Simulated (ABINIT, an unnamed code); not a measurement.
# AlAs (F-43m): third-order response

Aim: Raman and infrared lines of AlAs (F-43m).

Calculated with ABINIT 10.8.3; DFT LDA, scalar-relativistic, plane waves, PseudoDojo norm-conserving pseudopotentials.

**1. Starting point**

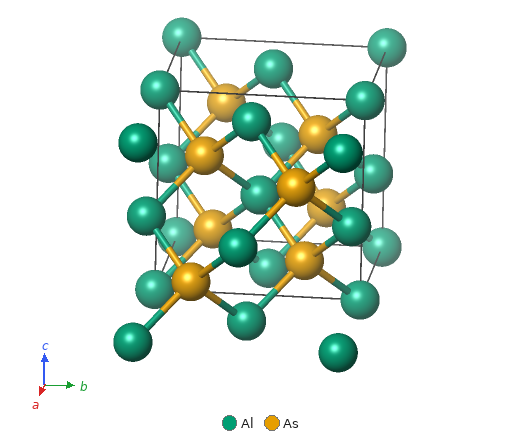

The starting structure, seen slightly off an axis (aluminium teal, arsenic orange). 2×1×1 cells are drawn. This picture shows the conventional cell, with its axes. Bonds to atoms that aren't drawn are left out. Some periodic images of atoms are drawn too.

Coordinates:

```cif
data_structure
_symmetry_space_group_name_H-M 'P 1'
_symmetry_Int_Tables_number 1
_cell_length_a 3.9767
_cell_length_b 3.9767
_cell_length_c 3.9767
_cell_angle_alpha 60.000
_cell_angle_beta 60.000
_cell_angle_gamma 60.000
_cell_volume 44.47
loop_
_atom_site_label
_atom_site_type_symbol
_atom_site_fract_x
_atom_site_fract_y
_atom_site_fract_z
_atom_site_occupancy
Al1 Al 0.00000 0.00000 0.00000 1
As2 As 0.25000 0.25000 0.25000 1
```

**2. Relaxing the cell and atoms**

Frequencies change by per cents with a per cent of volume, so the structure is first brought to rest at this level of theory.

The starting cell comes from a relaxation made beforehand in the unnamed code (LDA, PseudoDojo NC).

relax.abi

```
# relaxation
ionmov 2
optcell 2
ecutsm 0.5
dilatmx 1.08
ntime 40
tolmxf 1.0d-05
tolvrs 1.0d-14
prtwf 0
prtden 0
chksymtnons 0

# basis, mesh and filling
ecut 34.0
ngkpt 8 8 8
nshiftk 1
shiftk 0.0 0.0 0.0
istwfk *1
occopt 1
nband 9
nstep 100
diemac 9.0
prtebands 0
prtgsr 0
useylm 1

# cell and atoms
acell 7.514903041 7.514903041 7.514903041
rprim 
    0.0 0.7071067812 0.7071067812
    0.7071067812 0.0 0.7071067812
    0.7071067812 0.7071067812 0.0
ntypat 2
znucl 13 33
natom 2
typat 1 2
xred 
    0.0 0.0 0.0
    0.25 0.25 0.25
pp_dirpath "./pseudo"
pseudos "Al.upf, As.upf"
```

Started as:

```
$ OMP_NUM_THREADS=1 mpirun -n 8 abinit relax.abi > relax.log
```

Numbers of over 12 decimals in the logs are rounded to 6 here.

relax.abo, the main output file:

```text
[banners, grids, parts of the stress and lines that vanish by symmetry left out]
- input  file    -> relax.abi
- output file    -> relax.abo
- root for input  files -> relaxi
[...]
Symmetries : space group F-4 3 m (#216); Bravais cF (face-center cubic)
[...]
mpw =        3600          nfft =       91125          nkpt =          29
[...]
== DATASET  1 ==================================================================
[...]
cutoff_energies: {ecut:  34.0, pawecutdg:  -1.0, }
[...]
ETOT  1  -103.77235064486    -1.038E+02 1.397E+00 2.558E+03
 ETOT  2  -107.65177615713    -3.879E+00 9.003E-02 5.748E+03
 ETOT  3  -108.22317273782    -5.714E-01 1.811E-01 1.153E+03
 ETOT  4  -108.34299616860    -1.198E-01 1.069E-03 1.744E+02
 ETOT  5  -108.36180335033    -1.881E-02 2.134E-04 1.435E+01
[...]
At SCF step   14       vres2   =  3.94E-15 < tolvrs=  1.00E-14 =>converged.
[...]
sigma(1 1)= -1.99397524E-06  sigma(3 2)=  0.00000000E+00
  sigma(2 2)= -1.99397524E-06  sigma(3 1)=  0.00000000E+00
  sigma(3 3)= -1.99397524E-06  sigma(2 1)=  0.00000000E+00
[...]
convergence: {deltae:  2.316E-12, res2:  3.938E-15, residm:  7.291E-18, diffor: null, }
etotal    :  -1.08363498E+02
[...]
ETOT  1  -108.36349719956    -1.084E+02 1.149E-09 1.444E-02
[...]
At SCF step    9       vres2   =  2.82E-16 < tolvrs=  1.00E-14 =>converged.
[...]
sigma(1 1)= -1.67314575E-06  sigma(3 2)=  0.00000000E+00
  sigma(2 2)= -1.67314575E-06  sigma(3 1)=  0.00000000E+00
  sigma(3 3)= -1.67314575E-06  sigma(2 1)=  0.00000000E+00
[...]
convergence: {deltae: -4.164E-12, res2:  2.817E-16, residm:  1.647E-20, diffor: null, }
etotal    :  -1.08363499E+02
[...]
ETOT  1  -108.36346078973    -1.084E+02 3.694E-09 3.939E-01
[...]
At SCF step    9       vres2   =  7.01E-15 < tolvrs=  1.00E-14 =>converged.
[...]
sigma(1 1)= -1.49384941E-07  sigma(3 2)=  0.00000000E+00
  sigma(2 2)= -1.49384941E-07  sigma(3 1)=  0.00000000E+00
  sigma(3 3)= -1.49384941E-07  sigma(2 1)=  0.00000000E+00
[...]
convergence: {deltae:  2.260E-12, res2:  7.014E-15, residm:  3.778E-19, diffor: null, }
etotal    :  -1.08363499E+02
[...]
ETOT  1  -108.36349845683    -1.084E+02 8.484E-10 3.791E-03
[...]
At SCF step    8       vres2   =  3.44E-15 < tolvrs=  1.00E-14 =>converged.
[...]
sigma(1 1)= -1.62180219E-07  sigma(3 2)=  0.00000000E+00
  sigma(2 2)= -1.62180219E-07  sigma(3 1)=  0.00000000E+00
  sigma(3 3)= -1.62180219E-07  sigma(2 1)=  0.00000000E+00
[...]
convergence: {deltae:  5.684E-14, res2:  3.437E-15, residm:  1.477E-19, diffor: null, }
etotal    :  -1.08363499E+02
[...]
ETOT  1  -108.36343991466    -1.084E+02 3.223E-05 6.070E-01
[...]
At SCF step   10       vres2   =  1.08E-16 < tolvrs=  1.00E-14 =>converged.
[...]
sigma(1 1)= -1.90370080E-06  sigma(3 2)=  0.00000000E+00
  sigma(2 2)= -1.90370080E-06  sigma(3 1)=  0.00000000E+00
  sigma(3 3)= -1.90370080E-06  sigma(2 1)=  0.00000000E+00
[...]
convergence: {deltae:  3.141E-12, res2:  1.079E-16, residm:  1.573E-20, diffor: null, }
etotal    :  -1.08363499E+02
[...]
ETOT  1  -108.36342862934    -1.084E+02 4.384E-09 7.270E-01
[...]
At SCF step   10       vres2   =  1.39E-16 < tolvrs=  1.00E-14 =>converged.
[...]
sigma(1 1)= -1.19135102E-07  sigma(3 2)=  0.00000000E+00
  sigma(2 2)= -1.19135102E-07  sigma(3 1)=  0.00000000E+00
  sigma(3 3)= -1.19135102E-07  sigma(2 1)=  0.00000000E+00
[...]
convergence: {deltae: -8.384E-13, res2:  1.386E-16, residm:  1.539E-20, diffor: null, }
etotal    :  -1.08363499E+02
[...]
ETOT  1  -108.36349851651    -1.084E+02 2.898E-10 3.246E-03
[...]
ETOT  7  -108.36349883005     7.063E-12 3.251E-18 5.803E-13
 ETOT  8  -108.36349883005     3.297E-12 1.263E-19 2.914E-15
 At SCF step    8       vres2   =  2.91E-15 < tolvrs=  1.00E-14 =>converged.
[...]
sigma(1 1)= -4.21826023E-08  sigma(3 2)=  0.00000000E+00
  sigma(2 2)= -4.21826023E-08  sigma(3 1)=  0.00000000E+00
  sigma(3 3)= -4.21826023E-08  sigma(2 1)=  0.00000000E+00
[...]
convergence: {deltae:  3.297E-12, res2:  2.914E-15, residm:  1.263E-19, diffor: null, }
etotal    :  -1.08363499E+02
[...]
At Broyd/MD step   7, gradients are converged :
[...]
sigma(1 1)= -4.21826023E-08  sigma(3 2)=  0.00000000E+00
  sigma(2 2)= -4.21826023E-08  sigma(3 1)=  0.00000000E+00
  sigma(3 3)= -4.21826023E-08  sigma(2 1)=  0.00000000E+00
[...]
- sigma(1 1)= -1.24105501E-03  sigma(3 2)=  0.00000000E+00
- sigma(2 2)= -1.24105501E-03  sigma(3 1)=  0.00000000E+00
- sigma(3 3)= -1.24105501E-03  sigma(2 1)=  0.00000000E+00
[...]
fcart     -0.0000000000E+00 -0.0000000000E+00 -0.0000000000E+00
           strten     -4.2182602255E-08 -4.2182602255E-08 -4.2182602256E-08
================================================================================

[key lines of the parts left out:]
pressure_GPa:   1.2411E-03
Total energy (etotal) [Ha]= -1.08363498830047E+02
```

The job ended after 32 s (8 MPI ranks of Arm Neoverse V2, shared host; 4.3 min of CPU time).

Little changed from the start: no atom moved by 0.005 Å and no cell edge by 0.1 %.

Numbers from this step:

| Property | Result |
| --- | --- |
| volume per atom | 22.27 Å³ |
| pressure | 0.001241 GPa |

**3. Ground state**

First-order wavefunctions inherit every error of the ground state, hence the very tight tolvrs.

gs.abi

```
# ground state
tolvrs 1.0d-16
prtden 1
prtwf 1

# basis, mesh and filling
ecut 34.0
ngkpt 8 8 8
nshiftk 1
shiftk 0.0 0.0 0.0
istwfk *1
occopt 1
nband 9
nstep 100
diemac 9.0
prtebands 0
prtgsr 0
useylm 1

# cell and atoms
acell 7.518414933 7.518414933 7.518414933
rprim 
    0.0 0.7071067812 0.7071067812
    0.7071067812 0.0 0.7071067812
    0.7071067812 0.7071067812 0.0
ntypat 2
znucl 13 33
natom 2
typat 1 2
xred 
    0.0 0.0 0.0
    0.25 0.25 0.25
pp_dirpath "./pseudo"
pseudos "Al.upf, As.upf"
```

Started as:

```
$ OMP_NUM_THREADS=1 mpirun -n 8 abinit gs.abi > gs.log
```

gs.abo, the main output file:

```text
[banners, grids, parts of the stress and lines that vanish by symmetry left out]
- input  file    -> gs.abi
- output file    -> gs.abo
- root for input  files -> gsi
[...]
Symmetries : space group F-4 3 m (#216); Bravais cF (face-center cubic)
[...]
mpw =        2874          nfft =       64000          nkpt =          29
[...]
== DATASET  1 ==================================================================
[...]
cutoff_energies: {ecut:  34.0, pawecutdg:  -1.0, }
[...]
ETOT  1  -103.75065659082    -1.038E+02 1.483E+00 1.823E+03
 ETOT  2  -107.63533396537    -3.885E+00 1.501E-01 4.176E+03
 ETOT  3  -108.22428112841    -5.889E-01 5.407E-03 8.289E+02
 ETOT  4  -108.34241404349    -1.181E-01 3.051E-04 1.336E+02
 ETOT  5  -108.36346092305    -2.105E-02 2.152E-04 6.991E+00
[...]
ETOT 14  -108.36466500226    -4.476E-12 3.761E-18 7.783E-16
 ETOT 15  -108.36466500225     6.310E-12 5.693E-19 7.359E-18
 At SCF step   15       vres2   =  7.36E-18 < tolvrs=  1.00E-16 =>converged.
[...]
sigma(1 1)=  3.58327821E-04  sigma(3 2)=  0.00000000E+00
  sigma(2 2)=  3.58327821E-04  sigma(3 1)=  0.00000000E+00
  sigma(3 3)=  3.58327821E-04  sigma(2 1)=  0.00000000E+00
[...]
convergence: {deltae:  6.310E-12, res2:  7.359E-18, residm:  5.693E-19, diffor: null, }
etotal    :  -1.08364665E+02
[...]
sigma(1 1)=  3.58327821E-04  sigma(3 2)=  0.00000000E+00
  sigma(2 2)=  3.58327821E-04  sigma(3 1)=  0.00000000E+00
  sigma(3 3)=  3.58327821E-04  sigma(2 1)=  0.00000000E+00
[...]
- sigma(1 1)=  1.05423685E+01  sigma(3 2)=  0.00000000E+00
- sigma(2 2)=  1.05423685E+01  sigma(3 1)=  0.00000000E+00
- sigma(3 3)=  1.05423685E+01  sigma(2 1)=  0.00000000E+00
[...]
fcart      2.9676941241E-31 -9.8923137471E-32 -9.8923137471E-32
           strten      3.5832782086E-04  3.5832782086E-04  3.5832782086E-04
================================================================================

[key lines of the parts left out:]
pressure_GPa:  -1.0542E+01
```

It took 6.3 s on 8 MPI ranks.

This step gave:

```yaml
pressure: -10.54 GPa
```

The cell stands at -11 GPa: the relaxation ran with a smoothed cutoff, and the difference is a stress of the finite basis. A stress of this size shows a cutoff too low for these files.

**4. The gap at rest**

Empty bands on the ground state's density check that the gap assumed so far is there in this cell.

gap.abi

```
# empty bands on the ground state's density
iscf -2
getden_filepath "gso_DEN"
tolwfr 1.0d-12
nbdbuf 2
prtwf 0

# basis, mesh and filling
ecut 34.0
ngkpt 8 8 8
nshiftk 1
shiftk 0.0 0.0 0.0
istwfk *1
occopt 1
nband 13
nstep 100
diemac 9.0
prtebands 0
prtgsr 0
useylm 1

# cell and atoms
acell 7.518414933 7.518414933 7.518414933
rprim 
    0.0 0.7071067812 0.7071067812
    0.7071067812 0.0 0.7071067812
    0.7071067812 0.7071067812 0.0
ntypat 2
znucl 13 33
natom 2
typat 1 2
xred 
    0.0 0.0 0.0
    0.25 0.25 0.25
pp_dirpath "./pseudo"
pseudos "Al.upf, As.upf"
```

Started as:

```
$ OMP_NUM_THREADS=1 mpirun -n 8 abinit gap.abi > gap.log
```

gap.abo, the main output file:

```text
[banners, grids, parts of the stress and lines that vanish by symmetry left out]
- input  file    -> gap.abi
- output file    -> gap.abo
- root for input  files -> gapi
[...]
Symmetries : space group F-4 3 m (#216); Bravais cF (face-center cubic)
[...]
mpw =        2874          nfft =       64000          nkpt =          29
[...]
== DATASET  1 ==================================================================
[...]
cutoff_energies: {ecut:  34.0, pawecutdg:  -1.0, }
[...]
-outvars: echo values of variables after computation
            acell      7.5184149330E+00  7.5184149330E+00  7.5184149330E+00 Bohr
================================================================================
```

Elapsed: 4.3 s, on 8 MPI ranks; 33 s of CPU time.

This step gave:

```
gap on the k-mesh : 1.326 eV
```

In this cell the gap on the mesh is 1.3 eV, indirect (smallest direct 2.0 eV), so fixed occupations hold.

**5. Zone-centre response**

The derivative of the wavefunctions by k comes first, since the response to a field is built on it; then the field and the displacements that symmetry doesn't supply are solved at q = 0. By the 2n+1 theorem the first-order wavefunctions also give third derivatives: Raman tensors and the non-linear susceptibility.

It reads the wavefunctions written in step 3.

dfpt_gamma.abi

```
ndtset 3

# common to the responses
getwfk_filepath "gso_WFK"
kptopt 2
nqpt 1
qpt 0.0 0.0 0.0
asr 0
chneut 0

# d/dk
rfelfd1 2
rfdir1 1 1 1
iscf1 -3
tolwfr1 1.0d-20

# displacements, field
rfphon2 1
rfatpol2 1 2
rfdir2 1 1 1
rfelfd2 3
getddk2 1
tolvrs2 1.0d-10
prepanl2 1
prtden2 1

# third order
optdriver3 5
getden_filepath3 "gso_DEN"
get1den3 2
get1wf3 2
getddk3 1
d3e_pert1_elfd3 1
d3e_pert1_phon3 1
d3e_pert1_atpol3 1 2
d3e_pert1_dir3 1 1 1
d3e_pert2_elfd3 1
d3e_pert2_dir3 1 1 1
d3e_pert3_elfd3 1
d3e_pert3_dir3 1 1 1
usepead3 1
tolvrs3 1.0d-10

# basis, mesh and filling
ecut 34.0
ngkpt 8 8 8
nshiftk 1
shiftk 0.0 0.0 0.0
istwfk *1
occopt 1
nband 9
nstep 100
diemac 9.0
prtebands 0
prtgsr 0
useylm 1

# cell and atoms
acell 7.518414933 7.518414933 7.518414933
rprim 
    0.0 0.7071067812 0.7071067812
    0.7071067812 0.0 0.7071067812
    0.7071067812 0.7071067812 0.0
ntypat 2
znucl 13 33
natom 2
typat 1 2
xred 
    0.0 0.0 0.0
    0.25 0.25 0.25
pp_dirpath "./pseudo"
pseudos "Al.upf, As.upf"
```

Started as:

```
$ OMP_NUM_THREADS=1 mpirun -n 8 abinit dfpt_gamma.abi > dfpt_gamma.log
```

dfpt_gamma.abo, the main output file:

```text
[banners, grids, parts of the stress and lines that vanish by symmetry left out]
- input  file    -> dfpt_gamma.abi
- output file    -> dfpt_gamma.abo
- root for input  files -> dfpt_gammai
[...]
DATASET    1 : space group F-4 3 m (#216); Bravais cF (face-center cubic)
[...]
nfft =       64000          nkpt =         260
[...]
DATASET    2 : space group F-4 3 m (#216); Bravais cF (face-center cubic)
[...]
nfft =       64000          nkpt =         260
[...]
DATASET    3 : space group F-4 3 m (#216); Bravais cF (face-center cubic)
[...]
mpw =        2874          nfft =       64000          nkpt =         260
[...]
== DATASET  1 ==================================================================
[...]
cutoff_energies: {ecut:  34.0, pawecutdg:  -1.0, }
[...]
- 33.00000  15.00000  180309                  znucl, zion, pspdat
[...]
Perturbation : derivative vs k along direction   1
[...]
-ETOT  1  -43.041474600604     -4.304E+01 4.621E-01 0.000E+00
 ETOT  2  -43.089662864999     -4.819E-02 2.182E-02 0.000E+00
 ETOT  3  -43.089974654731     -3.118E-04 1.492E-03 0.000E+00
 ETOT  4  -43.089981501277     -6.847E-06 5.397E-05 0.000E+00
 ETOT  5  -43.089981760462     -2.592E-07 3.742E-06 0.000E+00
[...]
At SCF step   17   max residual=  9.99E-21 < tolwfr=  1.00E-20 =>converged.
[...]
Perturbation : derivative vs k along direction   2
[...]
-ETOT  1  -43.041707837993     -4.304E+01 4.911E-01 0.000E+00
[...]
At SCF step   17   max residual=  9.99E-21 < tolwfr=  1.00E-20 =>converged.
[...]
Perturbation : derivative vs k along direction   3
[...]
-ETOT  1  -43.041474546017     -4.304E+01 4.621E-01 0.000E+00
[...]
At SCF step   17   max residual=  9.99E-21 < tolwfr=  1.00E-20 =>converged.
[...]
1        1       1.8576063894   -0.0000000000
     1        2       0.9288031947    0.0000000000
     1        3       0.9288031947   -0.0000000000
     2        1       0.9288031947    0.0000000000
     2        2       1.8576063894   -0.0000000000
     2        3       0.9288031947   -0.0000000000
     3        1       0.9288031947   -0.0000000000
     3        2       0.9288031947   -0.0000000000
     3        3       1.8576063894   -0.0000000000
[...]
== DATASET  2 ==================================================================
[...]
cutoff_energies: {ecut:  34.0, pawecutdg:  -1.0, }
[...]
Perturbation : displacement of atom   1   along direction   1
[...]
-ETOT  1   5.503345     -3.167E+01 2.715E-01 1.017E+02
[...]
At SCF step   10       vres2   =  2.19E-12 < tolvrs=  1.00E-10 =>converged.
[...]
Perturbation : displacement of atom   2   along direction   1
[...]
-ETOT  1   17.148831935101     -5.331E+04 4.346E+01 6.632E+02
[...]
At SCF step   11       vres2   =  2.66E-12 < tolvrs=  1.00E-10 =>converged.
[...]
Perturbation : homogeneous electric field along direction   1
[...]
-ETOT  1  -212.24083971890     -2.122E+02 4.190E+01 4.433E+04
[...]
At SCF step   11       vres2   =  8.43E-11 < tolvrs=  1.00E-10 =>converged.
[...]
Perturbation : homogeneous electric field along direction   2
[...]
-ETOT  1  -212.26185714620     -2.123E+02 4.591E+01 4.431E+04
[...]
At SCF step   11       vres2   =  2.07E-11 < tolvrs=  1.00E-10 =>converged.
[...]
Perturbation : homogeneous electric field along direction   3
[...]
-ETOT  1  -212.24081776025     -2.122E+02 4.190E+01 4.433E+04
[...]
ETOT 10  -224.20253178028     -2.157E-11 2.509E-10 4.538E-10
 ETOT 11  -224.20253178029     -3.524E-12 1.052E-11 5.303E-11
 At SCF step   11       vres2   =  5.30E-11 < tolvrs=  1.00E-10 =>converged.
[...]
Dielectric tensor, in cartesian coordinates,
[...]
1    4   1    4         9.9492798411        -0.0000000000
   1    4   2    4         0.0000000000        -0.0000000000
   1    4   3    4        -0.0000000000        -0.0000000000
   2    4   1    4        -0.0000000000        -0.0000000000
   2    4   2    4         9.9492798411        -0.0000000000
   2    4   3    4        -0.0000000000        -0.0000000000
   3    4   1    4         0.0000000000        -0.0000000000
   3    4   2    4         0.0000000000        -0.0000000000
   3    4   3    4         9.9492798411        -0.0000000000
  Effective charges, in cartesian coordinates,
[...]
1    1   1    4         2.1165308478         0.0000000000
   2    1   1    4         0.0000000000         0.0000000000
   3    1   1    4        -0.0000000000         0.0000000000
   1    2   1    4        -2.1978465936         0.0000000000
   2    2   1    4        -0.0000000000         0.0000000000
[...]
Effective charges, in cartesian coordinates,
[...]
2    4   1    2         0.0000000000         0.0000000000
   3    4   1    2         0.0000000000         0.0000000000
   1    4   2    2         0.0000000000         0.0000000000
   2    4   2    2        -2.1978462800         0.0000000000
   3    4   2    2         0.0000000000         0.0000000000
   1    4   3    2         0.0000000000         0.0000000000
   2    4   3    2         0.0000000000         0.0000000000
   3    4   3    2        -2.1978462800         0.0000000000
  Phonon wavevector (reduced coordinates) :  0.00000  0.00000  0.00000
 Phonon energies in Hartree :
[...]
Phonon frequencies in cm-1    :
-  1.436394E+00  1.436394E+00  1.436394E+00  3.584089E+02  3.584089E+02
-  3.584089E+02
  Phonon at Gamma, with non-analyticity in the
[...]
Phonon energies in Hartree :
[...]
Phonon frequencies in cm-1    :
-  1.436394E+00  1.436394E+00  2.839983E+00  3.584089E+02  3.584089E+02
-  3.924931E+02
  Phonon at Gamma, with non-analyticity in the
[...]
Phonon energies in Hartree :
[...]
Phonon frequencies in cm-1    :
-  1.436394E+00  1.436394E+00  2.839983E+00  3.584089E+02  3.584089E+02
-  3.924931E+02
  Phonon at Gamma, with non-analyticity in the
[...]
Phonon energies in Hartree :
[...]
Phonon frequencies in cm-1    :
-  1.436394E+00  1.436394E+00  2.839983E+00  3.584089E+02  3.584089E+02
-  3.924931E+02
[...]
== DATASET  3 ==================================================================
[...]
cutoff_energies: {ecut:  34.0, pawecutdg:  -1.0, }
[...]
j1 : displacement of atom   1 along direction   1
[...]
j1 : displacement of atom   2 along direction   1
[...]
j2 : displacement of atom   1 along direction   1
[...]
j2 : displacement of atom   2 along direction   1
[...]
j2 : displacement of atom   1 along direction   1
[...]
j2 : displacement of atom   2 along direction   1
[...]
1          1       -0.000000001        0.000000000        0.000000000
[...]
1          2        0.000000001       -0.000000001       -0.113615571
[...]
1          3       -0.000000001       -0.113615571       -0.000000001
[...]
2          1        0.000000001       -0.000000000       -0.000000000
[...]
2          2       -0.000000001        0.000000001        0.109671099
[...]
2          3        0.000000001        0.109671099        0.000000001
[...]
strten2     0.0000000000E+00  0.0000000000E+00  0.0000000000E+00
           strten3     0.0000000000E+00  0.0000000000E+00  0.0000000000E+00
================================================================================
```

The job ended after 3.9 min (8 MPI ranks; 32 min of CPU time).

Read from the output:

| Quantity | Value |
| --- | --- |
| miss of the charge sum rule | 0.08132 e |
| largest acoustic frequency at the zone centre before the sum rule | 1.44 cm⁻¹ |
| highest optical zone-centre mode (no LO-TO term) | 358.4 cm⁻¹ |
| lowest optical zone-centre mode | 358.4 cm⁻¹ |
| mean high-frequency dielectric constant | 9.949 |
| largest Born charge in size (third of the trace) | 2.198 e |

Born charge (rows field, columns displacement), before the sum rule (e), principal values of the symmetric part by kind of site:

| atom | atoms with these values | low | middle | high | mean |
| --- | --- | --- | --- | --- | --- |
| Al1 | 1 | 2.12 | 2.12 | 2.12 | 2.12 |
| As2 | 1 | -2.20 | -2.20 | -2.20 | -2.20 |

In full for Al1:

```
2.12 0.00 0.00
0.00 2.12 0.00
0.00 0.00 2.12
```

High-frequency dielectric tensor:

```
9.95 0.00 0.00
0.00 9.95 0.00
0.00 0.00 9.95
```

The acoustic modes at Γ come out as far as 1.4 cm⁻¹ from zero, where they should vanish, a small numerical error; the Born charges miss their sum rule by 0.081 e, too much: mesh or cutoff is short for the field response.

(Continued in part 2 of 3.)

[Host names and launcher messages were left out of these logs when they were recorded.]

[Logs are printed without paths, hosts, clocks, repeated set-up lines and the standing remarks that a program may print on its own settings, such as how far it seeks lower states.]

[Hosts, paths, dates, database ids (printed as entryN), source tags and the programs' standing remarks are cut or masked in the printed files.]
